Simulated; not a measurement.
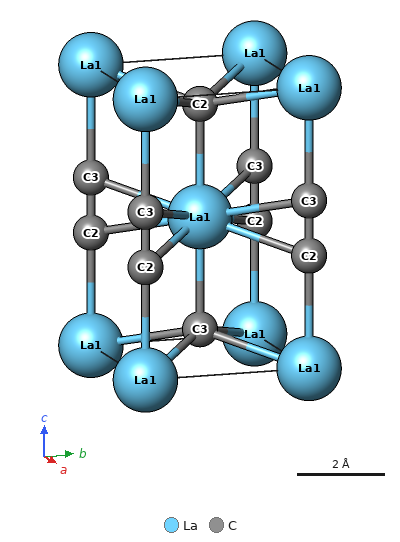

**Figure 1.** The structure as given in the input (ball-and-stick view of the cell 2 times as large as that of the calculation, set on its symmetry axes, seen slightly off an axis; atoms are numbered from 1 in the order of the input). Near neighbours in the crystal (not all of them lie inside the picture): La has 10 C at 2.67 to 2.90 Å; C has 1 C at 1.31 Å and 5 La at 2.67 to 2.90 Å.

LaC₂: geometry relaxation

System: LaC₂ (3 atoms in the cell).
Method: DFT, PBE, plane waves, PAW, no spin polarisation.

The structure derives from an entry of the Crystallography Open Database. Figures and captions count atoms from 1; the log counts them from 0 in places.

**Input**
```yaml
crystal:
  lattice:
    - [-1.9968388682, 1.9968388682, 3.3234020858]
    - [1.9968388682, -1.9968388682, 3.3234020858]
    - [1.9968388682, 1.9968388682, -3.3234020858]
  atoms:
    - { symbol: La, position: [0.0, 0.0, 0.0] }
    - { symbol: C, position: [0.4016538297, 0.4016538297, 0.0] }
    - { symbol: C, position: [0.5983461703, 0.5983461703, 0.0] }
basis:
  ecutwfc: 420
kpoints:
  mp_grid: { grid: [6, 6, 6] }
hamiltonian:
  xc: pbe
scf:
  occupations: { method: fermi_dirac, width: 0.15 }
output:
  forces: true
  stress: true
  eigenvalues: true
  write_density: true
  write_potential: true
  elf: true
  volumetric_format: npy
relax:
  adjacent_minimum: "off"
  f_tol: 0.01
  max_steps: 30
  cell: { stress_tol: 0.1, fix: [volume] }
```

Launch command:
```bash
dft run input.yaml --threads 1 --pin off --max-ram 2560MiB --backend cpu --events-out ev --progress --plain --runs-dir out
```

**Log**
```
Engine: dft, x86_64-unknown-linux-gnu
Pseudopotentials: kind: paw
Pseudopotential: La, paw, valence charge 11, recommended cutoff 420 eV (normal), La.paw
Pseudopotential: C, paw, valence charge 4, recommended cutoff 420 eV (normal), C.paw
Functional definition: PBE
  parameter kappa = 0.804
  parameter beta = 0.06672455060314922
  exchange = pbe_x(kappa = kappa, mu = beta*pi^2/3)
  correlation = pbe_c(beta = beta)
Crystal: 3 atoms, lattice volume = 53.006 Å³
Basis set: ecut = 420 eV, 1031 PW (Γ), exchange–correlation on 60×60×60 points (8 copies of the dense FFT grid, shifted against one another)
Bands: 14, of which v1, the nominal top of the filled ones, is band 10 counted from 1 (9 counted from 0)
Symmetry: 16 space group operations
Space group: I4/mmm (ITA 139), of the structure as read, at distance tolerance 3.8e-5 Å
k-points: 30 of 216
Non-local potential: La, projectors of the file, l = 0: 3, l = 1: 2, l = 2: 2, l = 3: 3
Non-local potential: C, projectors of the file, l = 0: 2, l = 1: 2, l = 2: 1
PAW form: soft (Blöchl's): semilocal exchange-correlation on the pseudo side does not see the compensation charge
PAW one-centre angular grid: La, 590 points (default); XC on 64 Gauss nodes
PAW one-centre angular grid: C, 110 points (default); XC on 64 Gauss nodes
Initial density: superposition of atomic densities (neutral atoms: chi_scale 0, normalization atom), corrected by the library's trained network
Initial wavefunctions: pseudopotential atomic-orbital guess
Functional: x = pbe(κ = 0.804, μ = 0.2195149727645171), c = pbe(β = 0.06672455060314922)
SCF iter   1: F=—  HF=-6752.477588 eV  |F-HF|=—  |Δ(HF+E_count)|=         —  Δρ=2.22e-3  dr2=4.27e-3  ethr=1.77e-3  ⟨swp⟩=4.3  Hψ=1898  notcnv=0
preconditioner: auto → Kerker (q_TF=auto, 2.299 Å⁻¹)  [metal: Δε(μ)=0.019 eV  Ē_g=11.264 eV  σ=0.150 eV  W_gap=0.03  n_scr=14 (ndim 8)  ℏωp=21.0 eV  f_vac=0.000  D(μ)=1.31/eV (n_scr^D=10)]
SCF iter   2: F=—  HF=-6752.478283 eV  |F-HF|=—  |Δ(HF+E_count)|=   6.95e-4  Δρ=1.09e-3  dr2=8.22e-4  ethr=2.25e-5  ⟨swp⟩=2.4  Hψ=906  notcnv=0
SCF iter   3: F=—  HF=-6752.478916 eV  |F-HF|=—  |Δ(HF+E_count)|=   6.33e-4  Δρ=3.92e-4  dr2=9.62e-5  ethr=4.33e-6  ⟨swp⟩=2.0  Hψ=601  notcnv=0
SCF iter   4: F=—  HF=-6752.478943 eV  |F-HF|=—  |Δ(HF+E_count)|=   2.71e-5  Δρ=8.42e-5  dr2=4.98e-6  ethr=5.06e-7  ⟨swp⟩=2.3  Hψ=665  notcnv=0
SCF iter   5: F=—  HF=-6752.478945 eV  |F-HF|=—  |Δ(HF+E_count)|=   2.07e-6  Δρ=2.35e-5  dr2=3.85e-7  ethr=2.62e-8  ⟨swp⟩=2.3  Hψ=670  notcnv=0
SCF iter   6: F=-6752.478945 eV  HF=-6752.478945 eV  |F-HF|=9.04e-9  |Δ(HF+E_count)|=   2.18e-7  Δρ=5.82e-6  dr2=2.37e-8  ethr=5.26e-10  ⟨swp⟩=9.3  Hψ=3106  notcnv=0
SCF 1 converged in 6 iterations: F = -6752.478945 eV  dr2 = 2.37e-8
  greatest PAW one-centre occupation: 0.972 electrons in one spin orbital (limit 2), on the La atom at site 0 (counted from 0), in its partial waves of l = 0
relax step   1: F+E_penalty+E_count = -6752.47894502 eV  Δ(F+E_penalty+E_count) = +0.000e0 eV  max|allowed force component| = 6.431e-1 eV/Å  Δτ_max = 0.0000 Å  P = -3.334 GPa  Ω = 53.006 Å³  fix = [volume]  reactions: volume -3.334 GPa  (6 SCF iters, dr2 threshold 1.00e-7 eV, accepted)
Basis set: ecut = 420 eV, 1023 PW (Γ), exchange–correlation on 60×60×60 points (8 copies of the dense FFT grid, shifted against one another)
Initial density: handed on by an earlier stage of this run
Initial wavefunctions: those handed on with the density
iter 1 solved again at ethr=8.03e-6 eV; its pass at ethr=3.10e-3 eV (dr2=1.52e-3 eV) is discarded
SCF iter   1: F=—  HF=-6752.482357 eV  |F-HF|=—  |Δ(HF+E_count)|=         —  Δρ=1.86e-3  dr2=1.54e-3  ethr=8.03e-6  ⟨swp⟩=1.7  Hψ=3633  notcnv=0
preconditioner: auto → Kerker (q_TF=auto, 2.299 Å⁻¹)  [metal: Δε(μ)=0.059 eV  Ē_g=11.223 eV  σ=0.150 eV  W_gap=0.10  n_scr=14 (ndim 8)  ℏωp=21.0 eV  f_vac=0.000  D(μ)=1.30/eV (n_scr^D=10)]
SCF iter   2: F=—  HF=-6752.481990 eV  |F-HF|=—  |Δ(HF+E_count)|=   3.67e-4  Δρ=1.00e-3  dr2=4.56e-4  ethr=8.03e-6  ⟨swp⟩=1.9  Hψ=533  notcnv=0
SCF iter   3: F=—  HF=-6752.481834 eV  |F-HF|=—  |Δ(HF+E_count)|=   1.56e-4  Δρ=1.75e-4  dr2=2.51e-5  ethr=2.40e-6  ⟨swp⟩=2.9  Hψ=724  notcnv=0
SCF iter   4: F=—  HF=-6752.481826 eV  |F-HF|=—  |Δ(HF+E_count)|=   8.33e-6  Δρ=4.89e-5  dr2=1.58e-6  ethr=1.32e-7  ⟨swp⟩=2.4  Hψ=641  notcnv=0
SCF iter   5: F=-6752.481826 eV  HF=-6752.481826 eV  |F-HF|=4.74e-8  |Δ(HF+E_count)|=   1.85e-7  Δρ=1.28e-5  dr2=1.04e-7  ethr=1.58e-9  ⟨swp⟩=10.2  Hψ=3453  notcnv=0
SCF 2 converged in 5 iterations: F = -6752.481826 eV  dr2 = 1.04e-7
relax step   2: F+E_penalty+E_count = -6752.48182624 eV  Δ(F+E_penalty+E_count) = -2.881e-3 eV  max|allowed force component| = 2.529e-1 eV/Å  Δτ_max = 0.0014 Å  P = -2.447 GPa  Ω = 53.006 Å³  energy of the carried Pulay correction = +2.042e-17 eV  fix = [volume]  reactions: volume -2.447 GPa  (5 SCF iters, dr2 threshold 3.00e-7 eV, accepted)
iter 1 solved again at ethr=3.68e-6 eV; its pass at ethr=3.10e-3 eV (dr2=7.00e-4 eV) is discarded
SCF iter   1: F=—  HF=-6752.483766 eV  |F-HF|=—  |Δ(HF+E_count)|=         —  Δρ=1.07e-3  dr2=7.65e-4  ethr=3.68e-6  ⟨swp⟩=2.1  Hψ=3454  notcnv=0
preconditioner: auto → Kerker (q_TF=auto, 2.299 Å⁻¹)  [metal: Δε(μ)=0.051 eV  Ē_g=11.229 eV  σ=0.150 eV  W_gap=0.09  n_scr=14 (ndim 8)  ℏωp=21.0 eV  f_vac=0.000  D(μ)=1.31/eV (n_scr^D=10)]
SCF iter   2: F=—  HF=-6752.483589 eV  |F-HF|=—  |Δ(HF+E_count)|=   1.77e-4  Δρ=5.35e-4  dr2=1.94e-4  ethr=3.68e-6  ⟨swp⟩=2.1  Hψ=532  notcnv=0
SCF iter   3: F=—  HF=-6752.483524 eV  |F-HF|=—  |Δ(HF+E_count)|=   6.47e-5  Δρ=1.23e-4  dr2=1.32e-5  ethr=1.02e-6  ⟨swp⟩=2.0  Hψ=540  notcnv=0
SCF iter   4: F=—  HF=-6752.483521 eV  |F-HF|=—  |Δ(HF+E_count)|=   3.56e-6  Δρ=3.27e-5  dr2=7.01e-7  ethr=6.95e-8  ⟨swp⟩=2.1  Hψ=643  notcnv=0
SCF iter   5: F=-6752.483521 eV  HF=-6752.483521 eV  |F-HF|=1.63e-8  |Δ(HF+E_count)|=   5.78e-8  Δρ=6.90e-6  dr2=2.76e-8  ethr=1.58e-9  ⟨swp⟩=9.8  Hψ=3401  notcnv=0
SCF 3 converged in 5 iterations: F = -6752.483521 eV  dr2 = 2.76e-8
relax step   3: F+E_penalty+E_count = -6752.48352069 eV  Δ(F+E_penalty+E_count) = -1.694e-3 eV  max|allowed force component| = 3.946e-2 eV/Å  Δτ_max = 0.0042 Å  P = -2.429 GPa  Ω = 53.006 Å³  energy of the carried Pulay correction = -1.021e-17 eV  fix = [volume]  reactions: volume -2.429 GPa  (5 SCF iters, dr2 threshold 3.00e-7 eV, accepted)
iter 1 solved again at ethr=6.54e-8 eV; its pass at ethr=3.10e-3 eV (dr2=1.24e-5 eV) is discarded
SCF iter   1: F=—  HF=-6752.483544 eV  |F-HF|=—  |Δ(HF+E_count)|=         —  Δρ=1.46e-4  dr2=1.33e-5  ethr=6.54e-8  ⟨swp⟩=2.2  Hψ=3378  notcnv=0
preconditioner: auto → Kerker (q_TF=auto, 2.299 Å⁻¹)  [metal: Δε(μ)=0.050 eV  Ē_g=11.220 eV  σ=0.150 eV  W_gap=0.08  n_scr=14 (ndim 8)  ℏωp=21.0 eV  f_vac=0.000  D(μ)=1.31/eV (n_scr^D=10)]
SCF iter   2: F=—  HF=-6752.483538 eV  |F-HF|=—  |Δ(HF+E_count)|=   5.52e-6  Δρ=6.40e-5  dr2=2.35e-6  ethr=6.54e-8  ⟨swp⟩=2.0  Hψ=549  notcnv=0
SCF iter   3: F=—  HF=-6752.483537 eV  |F-HF|=—  |Δ(HF+E_count)|=   7.50e-7  Δρ=1.32e-5  dr2=1.48e-7  ethr=1.23e-8  ⟨swp⟩=2.0  Hψ=578  notcnv=0
SCF iter   4: F=-6752.483537 eV  HF=-6752.483537 eV  |F-HF|=1.22e-9  |Δ(HF+E_count)|=   3.42e-8  Δρ=3.97e-6  dr2=1.35e-8  ethr=5.12e-10  ⟨swp⟩=8.3  Hψ=2631  notcnv=0
SCF 4 converged in 4 iterations: F = -6752.483537 eV  dr2 = 1.35e-8
relax step   4: F+E_penalty+E_count = -6752.48353725 eV  Δ(F+E_penalty+E_count) = -1.656e-5 eV  max|allowed force component| = 5.849e-4 eV/Å  Δτ_max = 0.0005 Å  P = -2.395 GPa  Ω = 53.006 Å³  energy of the carried Pulay correction = -1.021e-17 eV  fix = [volume]  reactions: volume -2.395 GPa  (4 SCF iters, dr2 threshold 9.73e-8 eV, accepted)
Initial wavefunctions: pseudopotential atomic-orbital guess (no wavefunctions were taken with the density)
iter 1 solved again at ethr=1.65e-7 eV; its pass at ethr=3.10e-3 eV (dr2=3.14e-5 eV) is discarded
SCF iter   1: F=—  HF=-6752.483604 eV  |F-HF|=—  |Δ(HF+E_count)|=         —  Δρ=1.55e-5  dr2=2.36e-8  ethr=1.65e-7  ⟨swp⟩=3.7  Hψ=3352  notcnv=0
preconditioner: auto → Kerker (q_TF=auto, 2.299 Å⁻¹)  [metal: Δε(μ)=0.050 eV  Ē_g=11.219 eV  σ=0.150 eV  W_gap=0.08  n_scr=14 (ndim 8)  ℏωp=21.0 eV  f_vac=0.000  D(μ)=1.31/eV (n_scr^D=10)]
SCF iter   2: F=—  HF=-6752.483602 eV  |F-HF|=—  |Δ(HF+E_count)|=   2.03e-6  Δρ=8.39e-6  dr2=9.71e-9  ethr=1.24e-10  ⟨swp⟩=2.9  Hψ=804  notcnv=0
SCF iter   3: F=—  HF=-6752.483602 eV  |F-HF|=—  |Δ(HF+E_count)|=   2.83e-8  Δρ=1.20e-6  dr2=1.26e-9  ethr=5.11e-11  ⟨swp⟩=2.0  Hψ=602  notcnv=0
SCF iter   4: F=—  HF=-6752.483602 eV  |F-HF|=—  |Δ(HF+E_count)|=  2.04e-10  Δρ=7.41e-7  dr2=1.99e-10  ethr=6.61e-12  ⟨swp⟩=2.2  Hψ=577  notcnv=0
SCF iter   5: F=-6752.483602 eV  HF=-6752.483602 eV  |F-HF|=4.55e-12  |Δ(HF+E_count)|=  1.95e-10  Δρ=1.25e-7  dr2=1.04e-11  ethr=1.00e-12  ⟨swp⟩=6.5  Hψ=2078  notcnv=0
SCF 5 converged in 5 iterations: F = -6752.483602 eV  dr2 = 1.04e-11
relax step   5: F+E_penalty+E_count = -6752.48360166 eV  Δ(F+E_penalty+E_count) = -6.441e-5 eV  max|allowed force component| = 8.948e-4 eV/Å  Δτ_max = 0.0000 Å  P = -2.392 GPa  Ω = 53.006 Å³  fix = [volume]  reactions: volume -2.392 GPa  stress off target by 1.97e-2 GPa on what of the cell is left free  SCF on the basis re-selected at this cell (its energy is not comparable with the rows above)  (5 SCF iters)
```

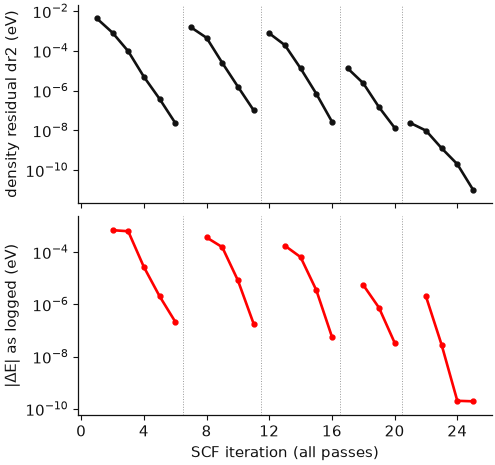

**Figure 2.** Convergence of the self-consistent field: density residual dr2 and size of the energy change against the SCF iteration. The dotted lines part the SCF passes of the relaxation: geometry steps, rejected trials and re-solves on a re-selected basis. The 5 passes take 4 to 6 iterations each, 25 in all.

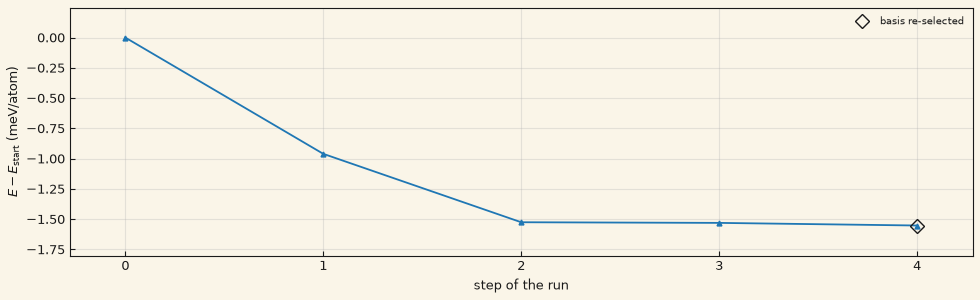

**Figure 3.** Progress of the relaxation, step by step (the first geometry is step 0 here and step 1 in the log). The atoms keep their places relative to the cell (all moves are under 0.005 Å). Distances before and after: C2–C3 1.307 → 1.295 Å, La1–C2 2.670 → 2.662 Å. The space group stays I4/mmm (No. 139). The energy falls by 1.5 meV per atom in 3 geometry steps. The largest force component goes from 0.64 to 0.00089 eV/Å. Pressure: −3.33 GPa at the start and −2.39 GPa at the end. A last SCF at the same geometry on a re-selected plane-wave basis shifts the energy by next to nothing (0.0 meV per atom). (Atoms are counted from 1 in the order of the input.)

```
basis re-selected at this cell: Δ(F+E_penalty+E_count) = -6.441e-5 eV, ΔP = +0.002 GPa vs the last step (what re-selecting the basis moved, of the pressure what is left beyond the Pulay correction that the steps carried, after the strain that the cell walked since its last selection, with what the two solves' SCF thresholds leave and, on support functions, any second-order correction that the steps lacked; it is no measure of the basis error at this ecutwfc). This SCF's stress stands 1.97e-2 GPa from its target on what of the cell is left free (relax.cell.stress_tol is 1.00e-1 GPa) and its largest allowed force component is 8.95e-4 eV/Å (relax.f_tol is 1.00e-2 eV/Å): within both
SCF converged after 5 iterations
Free energy (F): -6752.483602 eV
Harris-Foulkes:  -6752.483602 eV  (|F-HF|=4.55e-12)
Internal energy: -6752.391343 eV  (E = F + TS)
E sigma→0 (E₀):  -6752.437472 eV
Entropy (-TS):   -0.092258 eV (-30.753 meV/atom)
Fermi energy:    10.048311 eV
--- Per-component energies (eV) ---
  E_band       = -37.189377
  E_kinetic    = 363.311960
  E_local      = -531.535132  (includes V_loc(G=0)·N_el)
  E_nonlocal   = 151.827442
  E_hartree    = 159.879526
  E_xc         = -233.574173
  E_vxc        = -263.959827  (∫ρ·V_xc dr)
  E_paw        = -5614.604607  (= ΣΔE_a)
  E_vpaw       = -76.592909  (= ΣTr[D̂ρ^β])
  E_aug_tail   = 0.000013  (compensation charges beyond the density's cutoff)
  E_ewald      = -1047.696373
  E_smearing   = -0.092258  (= −TS)
  E_closure    = -0.000000  (closes the sum)
  Σ components = -6752.483602   (vs F -6752.483602, Δ=0.00e0)
--- Forces (eV/Å), atoms counted from 1 ---
  atom   1  La     0.00000000     0.00000000     0.00000000
  atom   2  C     -0.00000000    -0.00000000    -0.00089485
  atom   3  C      0.00000000     0.00000000     0.00089485
  max |Σ_I F_I| component: 2.08e-17 eV/Å
--- Stress (GPa, compression-positive) ---
       -2.382614      -0.000000      -0.000000
       -0.000000      -2.382614      -0.000000
       -0.000000      -0.000000      -2.412173
  P = ⅓ Tr σ = -2.3925 GPa (-23.925 kbar)
--- Band table (eV; the first three rows and the last of 30) ---
  k-point 0: bands = ["-22.6598", "-6.2052", "-6.2052", "-6.0600", "-4.7133", "4.9747", "5.2591", "6.7709", "6.7709", "9.9268", "9.9268", "10.6039", "11.7334", "12.2736"]
  k-point 1: bands = ["-22.6355", "-6.6760", "-6.3036", "-6.1072", "-4.1670", "4.8213", "5.2301", "6.0342", "6.6859", "9.2026", "10.8609", "11.3663", "12.0249", "12.1529"]
  k-point 2: bands = ["-22.5878", "-6.9200", "-6.4949", "-6.2039", "-4.2150", "4.7611", "5.5178", "6.2475", "6.7309", "8.2656", "11.8696", "11.9442", "12.0083", "12.1171"]
  k-point 29: bands = ["-22.6085", "-6.6796", "-6.3443", "-6.3443", "-4.6242", "4.4360", "6.5697", "6.5697", "7.2335", "9.3755", "12.0842", "12.0978", "12.1405", "12.1405"]
--- Relaxed structure (4 steps of the walk, 4 accepted, 1 SCFs on fresh bases) ---
  F+E_penalty+E_count = -6752.48360166 eV   max|allowed force component| = 8.948e-4 eV/Å   (the final SCF, on the basis selected at the relaxed cell)
  cell:  # Å, volume = 53.0065 Å³
    - [-2.000875584349731, 2.000875584349731, 3.310005852543169]
    - [2.000875584349731, -2.000875584349731, 3.310005852543169]
    - [2.000875584349731, 2.000875584349731, -3.310005852543169]
  atoms:
    - { symbol: La, position: [2.4467446561417377e-20, 2.4467446561416198e-20, -3.1898477924748272e-34] }
    - { symbol: C, position: [0.4021566845170648, 0.4021566845170648, -8.498063930210622e-34] }
    - { symbol: C, position: [0.597843315482935, 0.597843315482935, -7.525929640439753e-34] }
```

**Trajectory as extended XYZ (Å, eV, eV/Å), 5 frames, from step=1 to step=5**
```
3
Lattice="-1.9968 1.9968 3.3234 1.9968 -1.9968 3.3234 1.9968 1.9968 -3.3234" Properties=species:S:1:pos:R:3:forces:R:3 step=1 energy=-6752.47894 pressure_GPa=-3.33
La    0.0000    0.0000    0.0000    0.0000   0.0000   0.0000
C     0.0000    0.0000    2.6697    0.0000   0.0000   0.6431
C     0.0000    0.0000    3.9771    0.0000   0.0000  -0.6431
3
Lattice="-2.0054 2.0054 3.2952 2.0054 -2.0054 3.2952 2.0054 2.0054 -3.2952" Properties=species:S:1:pos:R:3:forces:R:3 step=2 energy=-6752.48183 pressure_GPa=-2.45
La    0.0000    0.0000    0.0000    0.0000   0.0000   0.0000
C     0.0000    0.0000    2.6457    0.0000   0.0000   0.2529
C     0.0000    0.0000    3.9447    0.0000   0.0000  -0.2529
3
Lattice="-2.0011 2.0011 3.3092 2.0011 -2.0011 3.3092 2.0011 2.0011 -3.3092" Properties=species:S:1:pos:R:3:forces:R:3 step=3 energy=-6752.48352 pressure_GPa=-2.43
La    0.0000    0.0000    0.0000    0.0000   0.0000   0.0000
C     0.0000    0.0000    2.6612    0.0000   0.0000   0.0395
C     0.0000    0.0000    3.9573    0.0000   0.0000  -0.0395
3
Lattice="-2.0009 2.0009 3.3100 2.0009 -2.0009 3.3100 2.0009 2.0009 -3.3100" Properties=species:S:1:pos:R:3:forces:R:3 step=4 energy=-6752.48354 pressure_GPa=-2.39
La    0.0000    0.0000    0.0000    0.0000   0.0000   0.0000
C     0.0000    0.0000    2.6623    0.0000   0.0000  -0.0006
C     0.0000    0.0000    3.9577    0.0000   0.0000   0.0006
3
Lattice="-2.0009 2.0009 3.3100 2.0009 -2.0009 3.3100 2.0009 2.0009 -3.3100" Properties=species:S:1:pos:R:3:forces:R:3 step=5 energy=-6752.48360 pressure_GPa=-2.39
La    0.0000    0.0000    0.0000    0.0000   0.0000   0.0000
C     0.0000    0.0000    2.6623    0.0000   0.0000  -0.0009
C     0.0000    0.0000    3.9577    0.0000   0.0000   0.0009
```

**Summary**

| quantity | value |
| --- | --- |
| outcome | converged |
| space group (tolerance 0.01 Å) | I4/mmm (139) |
| electrons treated | 19 |
| free energy | −6752.4836 eV |
| Fermi energy | 10.048 eV |
| gap on the k-point mesh | none (metallic) |
| pressure | −2.39 GPa |
| final volume | 53.01 Å³ |
| largest force (length of the vector) at the end | 0.001 eV/Å |
| final cell | a = 4.355 Å, b = 4.355 Å, c = 4.355 Å, α = 125.29°, β = 125.29°, γ = 81.05° |
| hardware | 1 thread of Intel Xeon @ 2.90GHz (Ice Lake), 64 GiB of memory available, shared host |
| wall time | 6.9 s |
| peak memory | 0.38 GiB |

**Remarks**

Settings chosen away from the usual ones: volume x 1.03, shape and atoms relaxed. These settings are looser than, or depart from, a standard set-up, so the numbers are not reference values for this system. Results for this metal are sensitive to the k-point mesh.
